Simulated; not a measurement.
# How the atoms sit in GdVO₄

GdVO₄ (space group I4₁/amd, No. 141); a = 7.217 Å and c = 6.348 Å. The picture shows the structure after relaxing cell and atoms with PBE with D3(BJ) dispersion.

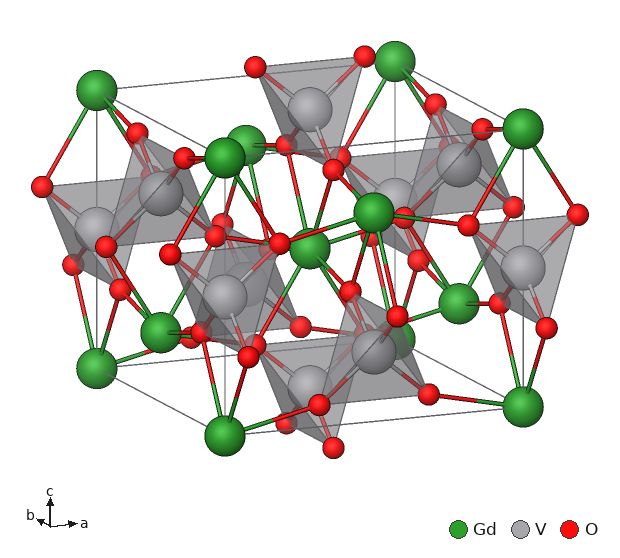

The V atoms sit inside the shaded polyhedra. The frame is the conventional cell. Atoms beyond the cell are drawn where they complete the neighbours of those inside.

Around each Gd lie eight O, four at 2.34 Å and four at 2.47 Å. Around each V lie four O, at the corners of a distorted tetrahedron, 1.72 Å away. No two VO₄ tetrahedra have an atom in common. Each O is bound to two Gd and one V. Taken together, the bonds run through the whole crystal in three dimensions.

The conventional cell holds 4 formula units in 330.6 Å³, which makes a density of 5.47 g/cm³.

Run time: 89 s on 4 threads of Arm Neoverse V1, shared host (cell relaxation, PBE+D3(BJ), spin-polarised, GdVO4, 12 atoms, k-mesh 4×4×4, cutoff 420 eV).
